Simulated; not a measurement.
**CsHgCl3: density, localisation and related maps**

Input

```
crystal:
  lattice:
    - [5.44, 0.0, 0.0]
    - [0.0, 5.44, 0.0]
    - [0.0, 0.0, 5.44]
  atoms:
    - { symbol: Cs, position: [-0.0551470588, 0.0, -0.0275735294] }
    - { symbol: Hg, position: [0.5, 0.5, 0.5] }
    - { symbol: Cl, position: [0.0, 0.5, 0.5] }
    - { symbol: Cl, position: [0.5, 0.0, 0.5] }
    - { symbol: Cl, position: [0.5, 0.5, 0.0] }
basis:
  ecutwfc: 420
kpoints:
  mp_grid: { grid: [10, 10, 10] }
hamiltonian:
  xc: pbesol
scf:
  occupations: { method: gaussian, width: 0.15 }
output:
  forces: true
  stress: true
  eigenvalues: true
  write_density: true
  write_potential: true
  elf: true
  volumetric_format: npy
```

Launched as:

```sh
dft run input.yaml --threads 1 --pin off --max-ram 2560MiB --backend cpu --events-out ev --progress --plain --runs-dir out
```

Below, planes, directions and counts refer to the conventional cell (a = 5.44 Å, b = 5.44 Å, c = 5.44 Å, α = 90.00°, β = 90.00°, γ = 90.00°).

Space group Pm; changed on purpose from its base cell (atom 1 (Cs) moved by (-0.300, -0.150) A along x and z); computed pressure about −2 GPa in this cell.

Method: DFT PBEsol, scalar-relativistic, plane waves, PAW.

Core electrons are frozen (PAW), and the valence fields are smoothed inside the atomic spheres.

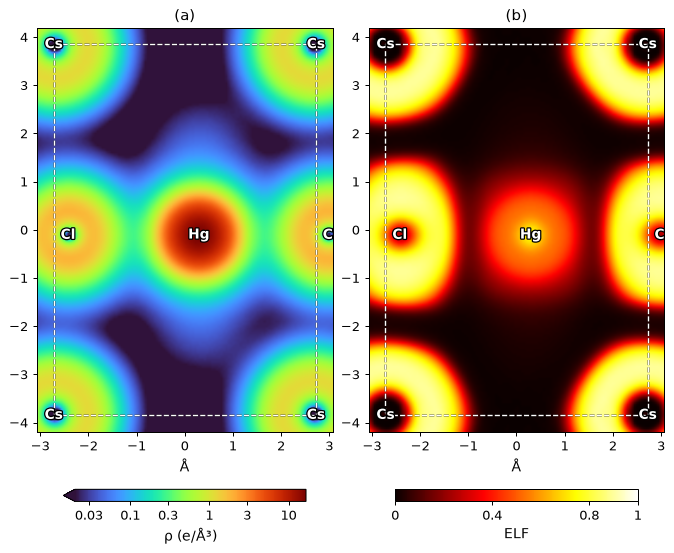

Figure 1. (a) valence pseudo-density; (b) ELF on the (011) plane of the conventional cell.

### What does the map show?

The section cuts through Cs, Hg and Cl sites. Hg–Cl (2.72 Å): the density is about 0.29 e/Å³ at the midpoint; the ELF peaks at about 0.80 in the valence shell of Cl, 0.7 Å from its nucleus, and drops to about 0.15 between the two atoms. Cs–Cl (3.75 Å): ρ at the midpoint is about 0.05 e/Å³; the ELF is about 0.05 at the midpoint: no localised pair shows between them. Cs–Cl (3.97 Å): the density is about 0.03 e/Å³ at the midpoint; the ELF is about 0 at the midpoint (no localised pair shows between them). Between the atoms the lowest density in this plane is 0.005 e/Å³. The features right at Cs and Hg lie inside the PAW spheres, where the map follows smoothed inner orbitals and isn't to be read closely.

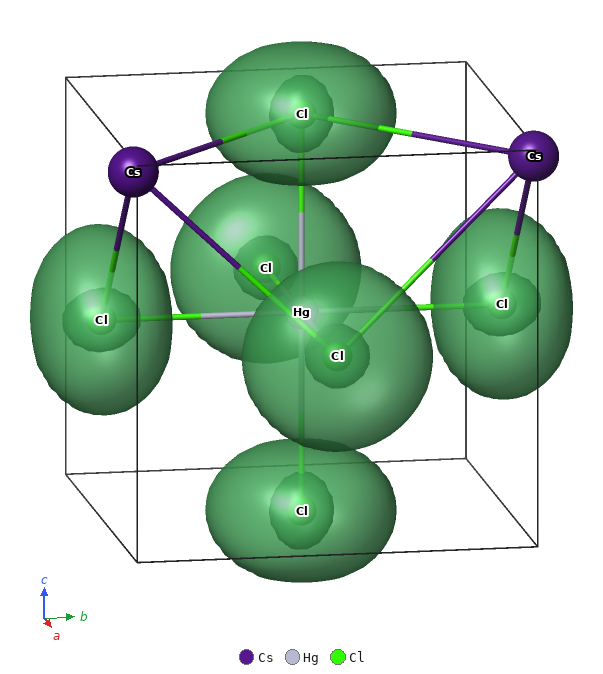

Figure 2. Isosurface of the electron localisation function at 0.75 (green), seen slightly off an axis. Core shells and regions of very low density are left out. Sticks mark near contacts.

### Identify the bonds, lone pairs and shells in this picture.

The ELF exceeds this value in three regions wrapped around Cl (the valence shell of each), counted in one cell of 5 atoms. Regions shared between cells count once. Along the contacts the grid gives the following. Cs–Cl (3.53 Å): the ELF is about 0.05 at the midpoint; no shared electron pair shows on this line.

### Metal or insulator at this level of theory?

It is gapless in this calculation (a metal or semimetal).

The PBEsol single point behind this (5 atoms in its input) took 3.5 min of wall time on one thread of Arm Neoverse V1, with a peak memory of 1.2 GiB. The host was shared, so the time is rough. The program was a development build.
